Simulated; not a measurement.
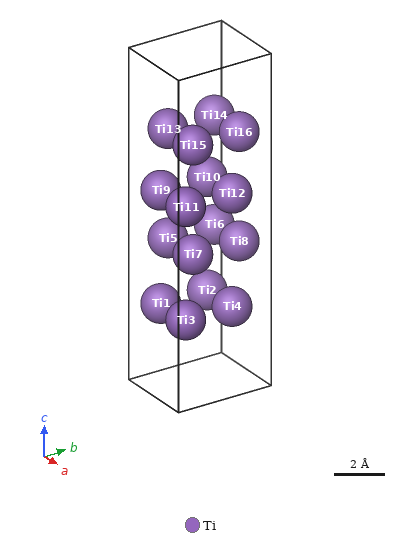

Figure 1. The structure (spheres-only view of the cell of the calculation, with the vacuum cut short, seen slightly off an axis; atoms are numbered from 1 in the order of the input).

## Single-point calculation of Ti

System: Ti (slab, 16 atoms in the cell).
Method: DFT PBE, scalar-relativistic, plane waves, PAW, PAW set soft_1, no spin polarisation.

The structure derives from an entry of the Crystallography Open Database. Figures and captions count atoms from 1; the log counts them from 0 in places.

**Input**
```yaml
crystal:
  lattice:
    - [5.8763264169, 0.0, 0.0]
    - [-2.9381632085, 5.089047958, 0.0]
    - [0.0, 0.0, 22.4042080656]
  atoms:
    - { symbol: Ti, position: [0.3333333333, 0.1666666667, 0.1785378884] }
    - { symbol: Ti, position: [0.3333333333, 0.6666666667, 0.1785378884] }
    - { symbol: Ti, position: [0.8333333333, 0.1666666667, 0.1785378884] }
    - { symbol: Ti, position: [0.8333333333, 0.6666666667, 0.1785378884] }
    - { symbol: Ti, position: [0.1666666667, 0.3333333333, 0.2823234229] }
    - { symbol: Ti, position: [0.1666666667, 0.8333333333, 0.2823234229] }
    - { symbol: Ti, position: [0.6666666667, 0.3333333333, 0.2823234229] }
    - { symbol: Ti, position: [0.6666666667, 0.8333333333, 0.2823234229] }
    - { symbol: Ti, position: [0.3333333333, 0.1666666667, 0.3901740009] }
    - { symbol: Ti, position: [0.3333333333, 0.6666666667, 0.3901740009] }
    - { symbol: Ti, position: [0.8333333333, 0.1666666667, 0.3901740009] }
    - { symbol: Ti, position: [0.8333333333, 0.6666666667, 0.3901740009] }
    - { symbol: Ti, position: [0.1666666667, 0.3333333333, 0.4867035708] }
    - { symbol: Ti, position: [0.1666666667, 0.8333333333, 0.4867035708] }
    - { symbol: Ti, position: [0.6666666667, 0.3333333333, 0.4867035708] }
    - { symbol: Ti, position: [0.6666666667, 0.8333333333, 0.4867035708] }
basis:
  ecutwfc: 420
kpoints:
  mp_grid: { grid: [6, 6, 1] }
hamiltonian:
  xc: pbe
  pseudopotentials: { kind: paw, paw: { folder: soft_1 } }
scf:
  occupations: { method: gaussian, width: 0.1 }
output:
  forces: true
  eigenvalues: true
efield:
  axis: 3
  dipole_correction: true
  ramp_width: 0.04
```

Run as:
```bash
dft run input.yaml --threads 4 --pin off --max-ram 12288MiB --backend cpu --events-out ev --progress --plain --runs-dir out
```

**What the program printed**
```
Engine: dft, aarch64-unknown-linux-gnu
Pseudopotentials: kind: paw
Pseudopotential: Ti, paw, valence charge 12, recommended cutoff 420 eV (normal), [file]
Functional definition: PBE
  parameter kappa = 0.804
  parameter beta = 0.06672455060314922
  exchange = pbe_x(kappa = kappa, mu = beta*pi^2/3)
  correlation = pbe_c(beta = beta)
Crystal: 16 atoms, lattice volume = 669.996 Å³
Basis set: ecut = 420 eV, 13071 PW (Γ), exchange–correlation on 80×80×300 points (8 copies of the dense FFT grid, shifted against one another)
Bands: 116, of which v1, the nominal top of the filled ones, is band 96 counted from 1 (95 counted from 0)
Symmetry: 24 space group operations
Space group: P3m1 (ITA 156), of the structure as read, at distance tolerance 8.8e-5 Å
k-points: 7 of 36 (time reversal used)
Non-local potential: Ti, projectors of the file, l = 0: 3, l = 1: 2, l = 2: 3, l = 3: 1
PAW form: soft (Blöchl's): semilocal exchange-correlation on the pseudo side does not see the compensation charge
PAW one-centre angular grid: Ti, 590 points (default); XC on 64 Gauss nodes
Initial density: superposition of atomic densities (neutral atoms: chi_scale 0, normalization atom)
Initial wavefunctions: pseudopotential atomic-orbital guess
Functional: x = pbe(κ = 0.804, μ = 0.2195149727645171), c = pbe(β = 0.06672455060314922)
SCF iter   1: F=—  HF=-40001.088061 eV  |F-HF|=—  |Δ(HF+E_count)|=         —  Δρ=6.09e-2  dr2=2.92e2  ethr=3.10e-3  p=0.000 e·Å  D=3.60e-7 V/Å  ΔV_dip=-0.00 eV  dr2_dipole=4.65e0  V_vac-E_F(+/−)=7.91/7.91 eV  ⟨swp⟩=9.9  Hψ=3753  notcnv=0
efield: sawtooth ramp at fractional position 0.8126 (placed from the atoms, in the widest stretch of the axis that holds none; the zero of the levels goes with the place), width 0.0400; the density the first Hamiltonian is built on has a dipole p = 0.000 e·Å; the dipole correction subtracts the counter field D = 3.60e-7 V/Å, which shifts the + side's vacuum level by -0.00 eV against the − side's; the planar-averaged density in the ramp window peaks in size at 2.6e-6 e/Å³
preconditioner: auto → LDOS  [metal: Δε(μ)=0.035 eV  Ē_g=2.657 eV  σ=0.100 eV  W_gap=0.19  n_scr=122 (ndim 8)  ℏωp=11.5 eV  f_vac=0.495  D(μ)=26.74/eV (n_scr^D=228)  β→1.0]
SCF iter   2: F=—  HF=-39993.739039 eV  |F-HF|=—  |Δ(HF+E_count)|=    7.35e0  Δρ=4.47e-2  dr2=1.61e2  ethr=3.10e-3  p=-0.115 e·Å  D=-3.11e-2 V/Å  ΔV_dip=0.70 eV  dr2_dipole=9.15e0  V_vac-E_F(+/−)=3.29/2.59 eV  ⟨swp⟩=5.9  Hψ=2700  notcnv=0  defer=43
SCF iter   3: F=—  HF=-39987.380447 eV  |F-HF|=—  |Δ(HF+E_count)|=    6.36e0  Δρ=7.85e-3  dr2=3.32e0  ethr=3.10e-3  p=-0.005 e·Å  D=-1.35e-3 V/Å  ΔV_dip=0.03 eV  dr2_dipole=3.85e-1  V_vac-E_F(+/−)=5.21/5.18 eV  ⟨swp⟩=4.3  Hψ=1948  notcnv=0  defer=46
SCF iter   4: F=—  HF=-39987.159642 eV  |F-HF|=—  |Δ(HF+E_count)|=   2.21e-1  Δρ=3.90e-3  dr2=2.17e-1  ethr=1.73e-3  p=-0.003 e·Å  D=-7.89e-4 V/Å  ΔV_dip=0.02 eV  dr2_dipole=7.78e-3  V_vac-E_F(+/−)=4.75/4.73 eV  ⟨swp⟩=2.3  Hψ=1055  notcnv=0  defer=42
SCF iter   5: F=—  HF=-39987.171823 eV  |F-HF|=—  |Δ(HF+E_count)|=   1.22e-2  Δρ=2.02e-3  dr2=4.96e-2  ethr=1.13e-4  p=0.012 e·Å  D=3.36e-3 V/Å  ΔV_dip=-0.08 eV  dr2_dipole=8.41e-3  V_vac-E_F(+/−)=4.55/4.63 eV  ⟨swp⟩=3.7  Hψ=1311  notcnv=0  defer=21
SCF iter   6: F=—  HF=-39987.168100 eV  |F-HF|=—  |Δ(HF+E_count)|=   3.72e-3  Δρ=5.13e-4  dr2=8.98e-3  ethr=2.58e-5  p=0.016 e·Å  D=4.27e-3 V/Å  ΔV_dip=-0.10 eV  dr2_dipole=4.74e-3  V_vac-E_F(+/−)=4.48/4.58 eV  ⟨swp⟩=3.0  Hψ=1457  notcnv=0  defer=21
SCF iter   7: F=—  HF=-39987.169358 eV  |F-HF|=—  |Δ(HF+E_count)|=   1.26e-3  Δρ=3.08e-4  dr2=2.45e-3  ethr=4.68e-6  p=0.013 e·Å  D=3.61e-3 V/Å  ΔV_dip=-0.08 eV  dr2_dipole=4.73e-5  V_vac-E_F(+/−)=4.46/4.54 eV  ⟨swp⟩=2.0  Hψ=940  notcnv=0  defer=21
SCF iter   8: F=—  HF=-39987.169371 eV  |F-HF|=—  |Δ(HF+E_count)|=   1.26e-5  Δρ=1.36e-4  dr2=6.22e-4  ethr=1.28e-6  p=0.013 e·Å  D=3.51e-3 V/Å  ΔV_dip=-0.08 eV  dr2_dipole=2.32e-4  V_vac-E_F(+/−)=4.44/4.52 eV  ⟨swp⟩=2.1  Hψ=1024  notcnv=0  defer=21
SCF iter   9: F=—  HF=-39987.169399 eV  |F-HF|=—  |Δ(HF+E_count)|=   2.79e-5  Δρ=6.06e-5  dr2=7.32e-5  ethr=3.24e-7  p=0.013 e·Å  D=3.58e-3 V/Å  ΔV_dip=-0.08 eV  dr2_dipole=2.89e-5  V_vac-E_F(+/−)=4.43/4.51 eV  ⟨swp⟩=2.3  Hψ=946  notcnv=0  defer=21
SCF iter  10: F=—  HF=-39987.169348 eV  |F-HF|=—  |Δ(HF+E_count)|=   5.05e-5  Δρ=2.28e-5  dr2=1.33e-5  ethr=3.81e-8  p=0.013 e·Å  D=3.56e-3 V/Å  ΔV_dip=-0.08 eV  dr2_dipole=3.22e-6  V_vac-E_F(+/−)=4.43/4.51 eV  ⟨swp⟩=2.1  Hψ=1026  notcnv=0  defer=21
SCF iter  11: F=—  HF=-39987.169350 eV  |F-HF|=—  |Δ(HF+E_count)|=   2.23e-6  Δρ=6.63e-6  dr2=4.97e-7  ethr=6.95e-9  p=0.013 e·Å  D=3.55e-3 V/Å  ΔV_dip=-0.08 eV  dr2_dipole=4.51e-8  V_vac-E_F(+/−)=4.43/4.51 eV  ⟨swp⟩=2.3  Hψ=998  notcnv=0  defer=21
SCF iter  12: F=-39987.169351 eV  HF=-39987.169351 eV  |F-HF|=8.33e-8  |Δ(HF+E_count)|=   4.03e-7  Δρ=2.97e-6  dr2=7.74e-8  ethr=5.21e-11  p=0.013 e·Å  D=3.54e-3 V/Å  ΔV_dip=-0.08 eV  dr2_dipole=4.31e-13  V_vac-E_F(+/−)=4.43/4.51 eV  ⟨swp⟩=22.9  Hψ=4252  notcnv=0
SCF 1 converged in 12 iterations: F = -39987.169351 eV  dr2 = 7.74e-8
  greatest PAW one-centre occupation: 0.999 electrons in one spin orbital (limit 2), on the Ti atom at site 7 (counted from 0), in its partial waves of l = 0
```

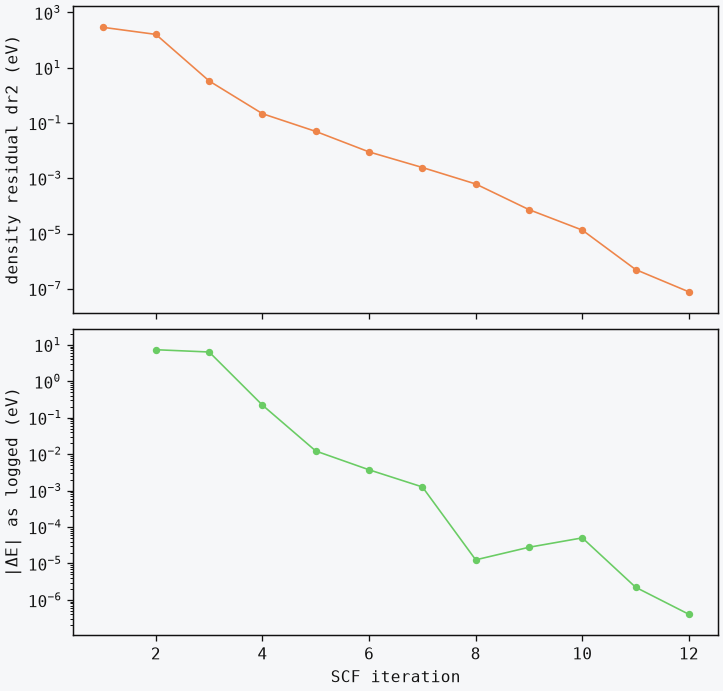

Figure 2. Convergence of the self-consistent field: density residual dr2 and size of the energy change against the SCF iteration. The residual falls at every step.

```
SCF converged after 12 iterations
Free energy (F): -39987.169351 eV
Harris-Foulkes:  -39987.169351 eV  (|F-HF|=8.33e-8)
Internal energy: -39986.988519 eV  (E = F + TS)
E sigma→0 (E₀):  -39987.078935 eV
Entropy (-TS):   -0.180832 eV (-11.302 meV/atom)
Fermi energy:    3.052255 eV
Dipole field:    D = 0.003539 V/Å  (p = 0.013102 e·Å, saw-weighted, corrected)
Work function:   Φ+ = 4.4269 eV   Φ− = 4.5062 eV
Levels:          The Fermi level and band energies are counted from a zero that moves with the ramp; work functions are not
--- Per-component energies (eV) ---
  E_band       = -4496.962231
  E_kinetic    = 4490.232676
  E_local      = -161852.705275  (includes V_loc(G=0)·N_el)
  E_nonlocal   = 970.783583
  E_hartree    = 78496.927775
  E_xc         = -1848.876268
  E_vxc        = -2314.051480  (∫ρ·V_xc dr)
  E_paw        = -16676.069008  (= ΣΔE_a)
  E_vpaw       = -2785.100331  (= ΣTr[D̂ρ^β])
  E_aug_tail   = -0.001299  (compensation charges beyond the density's cutoff)
  E_efield     = 0.000023  (sawtooth field / dipole correction)
  E_vefield    = -0.027566  (∫n·V_field dr)
  E_ewald      = 56432.719276
  E_smearing   = -0.180832  (= −TS)
  E_closure    = 0.000000  (closes the sum)
  Σ components = -39987.169351   (vs F -39987.169351, Δ=0.00e0)
--- Forces (eV/Å), atoms counted from 1 ---
  atom   1  Ti     0.00000000     0.00000000     0.60761718
  atom   2  Ti     0.00000000     0.00000000     0.60761718
  atom   3  Ti     0.00000000     0.00000000     0.60761718
  atom   4  Ti     0.00000000     0.00000000     0.60761718
  atom   5  Ti    -0.00000000    -0.00000000    -0.60434735
  atom   6  Ti    -0.00000000    -0.00000000    -0.60434735
  atom   7  Ti    -0.00000000    -0.00000000    -0.60434735
  atom   8  Ti    -0.00000000    -0.00000000    -0.60434735
  atom   9  Ti     0.00000000     0.00000000    -0.00453143
  atom  10  Ti    -0.00000000     0.00000000    -0.00453143
  atom  11  Ti     0.00000000     0.00000000    -0.00453143
  atom  12  Ti    -0.00000000     0.00000000    -0.00453143
  atom  13  Ti    -0.00000000    -0.00000000     0.00123056
  atom  14  Ti    -0.00000000    -0.00000000     0.00123056
  atom  15  Ti    -0.00000000    -0.00000000     0.00123056
  atom  16  Ti    -0.00000000    -0.00000000     0.00123056
  max |Σ_I F_I| component: 1.24e-4 eV/Å
--- Band table (eV; the first three rows and the last of 7) ---
  k-point 0: bands = ["-53.8887", "-53.8126", "-53.8126", "-53.8126", "-53.8042", "-53.7176", "-53.7176", "-53.7176", "-53.6816", "-53.6104", "-53.6104", "-53.6104", "-53.5745", "-53.5219", "-53.5219", "-53.5219", "-30.3541", "-30.3366", "-30.3366", "-30.3366", "-30.2936", "-30.2936", "-30.2936", "-30.2816", "-30.2695", "-30.2695", "-30.2695", "-30.2180", "-30.2180", "-30.2180", "-30.0559", "-30.0559", "-30.0559", "-29.9645", "-29.9645", "-29.9645", "-29.9585", "-29.9585", "-29.9585", "-29.9401", "-29.9002", "-29.9002", "-29.9002", "-29.8518", "-29.8518", "-29.8294", "-29.8294", "-29.8294", "-29.7760", "-29.7760", "-29.7739", "-29.7739", "-29.7739", "-29.7363", "-29.7363", "-29.7363", "-29.6818", "-29.6692", "-29.6692", "-29.6659", "-29.6659", "-29.6659", "-29.5793", "-29.5793", "-2.7073", "-1.7686", "-0.5666", "0.2294", "0.5668", "0.5668", "0.5668", "0.7206", "0.7206", "0.7206", "0.9223", "0.9223", "0.9223", "1.0650", "1.0650", "1.0650", "1.6223", "1.6223", "1.6223", "1.9572", "1.9572", "1.9572", "2.3290", "2.3290", "2.3290", "2.7890", "3.0369", "3.1481", "3.1481", "3.1481", "3.4885", "3.5433", "3.5535", "3.5535", "3.5535", "3.6997", "3.6997", "3.7512", "3.7512", "3.7512", "3.7748", "3.7748", "3.8645", "3.8645", "4.1148", "4.1148", "4.1148", "4.1332", "4.1332", "4.1655", "4.2775", "4.2775"]
  k-point 1: bands = ["-53.8837", "-53.8178", "-53.8126", "-53.8126", "-53.7985", "-53.7235", "-53.7176", "-53.7176", "-53.6769", "-53.6153", "-53.6104", "-53.6104", "-53.5709", "-53.5253", "-53.5218", "-53.5218", "-30.3432", "-30.3197", "-30.3197", "-30.3089", "-30.2779", "-30.2779", "-30.2758", "-30.2706", "-30.2581", "-30.2581", "-30.2534", "-30.2108", "-30.2108", "-30.2106", "-30.0504", "-30.0504", "-30.0469", "-29.9886", "-29.9886", "-29.9570", "-29.9556", "-29.9518", "-29.9504", "-29.9504", "-29.9222", "-29.9222", "-29.8921", "-29.8772", "-29.8594", "-29.8258", "-29.8258", "-29.8241", "-29.8117", "-29.7936", "-29.7936", "-29.7845", "-29.7670", "-29.7270", "-29.7270", "-29.7260", "-29.7063", "-29.6810", "-29.6810", "-29.6764", "-29.6693", "-29.6600", "-29.6067", "-29.5850", "-2.5171", "-1.5853", "-0.3913", "0.3723", "0.3956", "0.6266", "0.6338", "0.6338", "0.8125", "0.8125", "0.8968", "0.9973", "0.9973", "1.2261", "1.2367", "1.2367", "1.6895", "1.6895", "1.6949", "2.0159", "2.0296", "2.0296", "2.3050", "2.3388", "2.3388", "2.7259", "3.0051", "3.1285", "3.1285", "3.1514", "3.2950", "3.3892", "3.3892", "3.4124", "3.4143", "3.6014", "3.6561", "3.6561", "3.7042", "3.7998", "3.8060", "3.8494", "3.8884", "3.8938", "3.8938", "3.9525", "3.9772", "4.0188", "4.0632", "4.0632", "4.0773", "4.1742"]
  k-point 2: bands = ["-53.8698", "-53.8318", "-53.8127", "-53.8127", "-53.7828", "-53.7395", "-53.7176", "-53.7176", "-53.6641", "-53.6286", "-53.6105", "-53.6105", "-53.5610", "-53.5347", "-53.5218", "-53.5218", "-30.3135", "-30.2792", "-30.2792", "-30.2609", "-30.2600", "-30.2468", "-30.2468", "-30.2401", "-30.2269", "-30.2269", "-30.2089", "-30.1931", "-30.1931", "-30.1631", "-30.0594", "-30.0594", "-30.0143", "-30.0143", "-30.0064", "-30.0039", "-29.9780", "-29.9780", "-29.9449", "-29.9366", "-29.9324", "-29.9254", "-29.9254", "-29.8802", "-29.8787", "-29.8697", "-29.8473", "-29.8473", "-29.8099", "-29.8099", "-29.8076", "-29.8043", "-29.7832", "-29.7481", "-29.7185", "-29.7185", "-29.7132", "-29.7132", "-29.7035", "-29.6958", "-29.6801", "-29.6668", "-29.6440", "-29.6007", "-1.9743", "-1.0718", "-0.2861", "0.0868", "0.2871", "0.7980", "0.7980", "0.8383", "0.9456", "1.0192", "1.0192", "1.2324", "1.2324", "1.4212", "1.6083", "1.6083", "1.8819", "1.8819", "1.8866", "2.1885", "2.1943", "2.1943", "2.3133", "2.3133", "2.3235", "2.4850", "2.7717", "2.9020", "2.9559", "2.9559", "3.0372", "3.0744", "3.0744", "3.1403", "3.2162", "3.3148", "3.3453", "3.3453", "3.4895", "3.5160", "3.5443", "3.5443", "3.7625", "3.7664", "3.7664", "3.8193", "3.8216", "3.8216", "3.9304", "3.9415", "3.9964", "4.0353"]
  k-point 6: bands = ["-53.8413", "-53.8413", "-53.8413", "-53.8031", "-53.7504", "-53.7504", "-53.7504", "-53.7067", "-53.6375", "-53.6375", "-53.6375", "-53.6013", "-53.5412", "-53.5412", "-53.5412", "-53.5154", "-30.2598", "-30.2598", "-30.2598", "-30.2362", "-30.2362", "-30.2362", "-30.2126", "-30.2114", "-30.1831", "-30.1707", "-30.1656", "-30.1381", "-30.1381", "-30.1381", "-30.1295", "-30.0828", "-30.0828", "-30.0828", "-29.9877", "-29.9877", "-29.9877", "-29.9821", "-29.9554", "-29.9329", "-29.9329", "-29.9329", "-29.9059", "-29.8967", "-29.8967", "-29.8967", "-29.8703", "-29.8703", "-29.8703", "-29.8592", "-29.7803", "-29.7803", "-29.7803", "-29.7657", "-29.7435", "-29.7435", "-29.7435", "-29.7244", "-29.6840", "-29.6840", "-29.6840", "-29.6585", "-29.6585", "-29.6585", "-0.7098", "-0.7098", "-0.7098", "0.0473", "0.0473", "0.0473", "1.0263", "1.0263", "1.0263", "1.4482", "1.6966", "1.6966", "1.6966", "1.6968", "1.7686", "1.8403", "1.8847", "2.1398", "2.1398", "2.1398", "2.2605", "2.2644", "2.2644", "2.2644", "2.3312", "2.4103", "2.4103", "2.4103", "2.6703", "2.6703", "2.6703", "2.7170", "2.7170", "2.7170", "2.9968", "3.0055", "3.1320", "3.1742", "3.3214", "3.3464", "3.3464", "3.3464", "3.3573", "3.5181", "3.5181", "3.5181", "3.8937", "3.8937", "3.8937", "4.2198", "4.2198", "4.2198"]
```

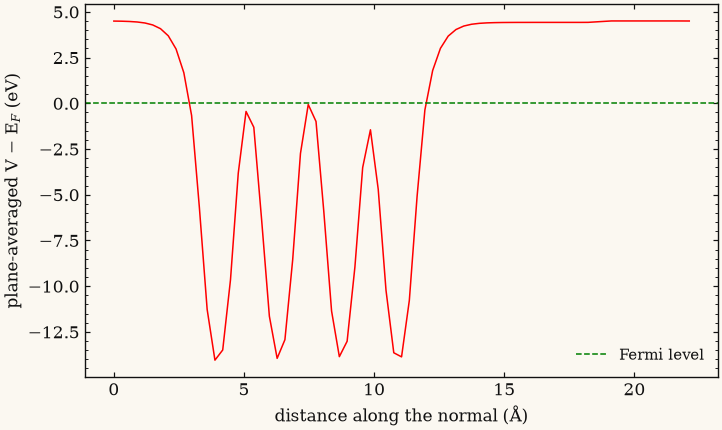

Figure 3. Plane average of the electrostatic potential energy of an electron across the cell, from the Fermi level. The vacuum level lies 4.43 eV above the Fermi level on the upper side and 4.51 eV on the lower.

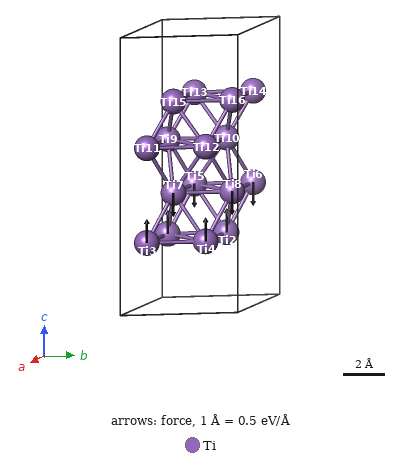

Figure 4. Forces on the atoms as black arrows (ball-and-stick view of the cell of the calculation, with the vacuum cut short, seen slightly off an axis; atoms are numbered from 1 in the order of the input); the smallest are left out. The largest act on Ti1, Ti2, Ti3, Ti4 (0.61 eV/Å); Ti5, Ti6, Ti7, Ti8 (0.60 eV/Å). The geometry is not a stationary point of this energy.

**Summary**

| quantity | value |
| --- | --- |
| outcome | converged |
| electrons treated | 192 |
| free energy | −39987.1694 eV |
| work function, top face | 4.43 eV |
| work function, bottom face | 4.51 eV |
| Fermi energy | 3.052 eV |
| gap on the k-point mesh | none (metallic) |
| work function (upper face) | 4.43 eV |
| largest force (length of the vector) | 0.608 eV/Å |
| hardware | 4 threads of Arm Neoverse V2, 24 GiB of memory available, shared host |
| wall time | 16 s (CPU time 61 s) |
| peak memory | 1.7 GiB |
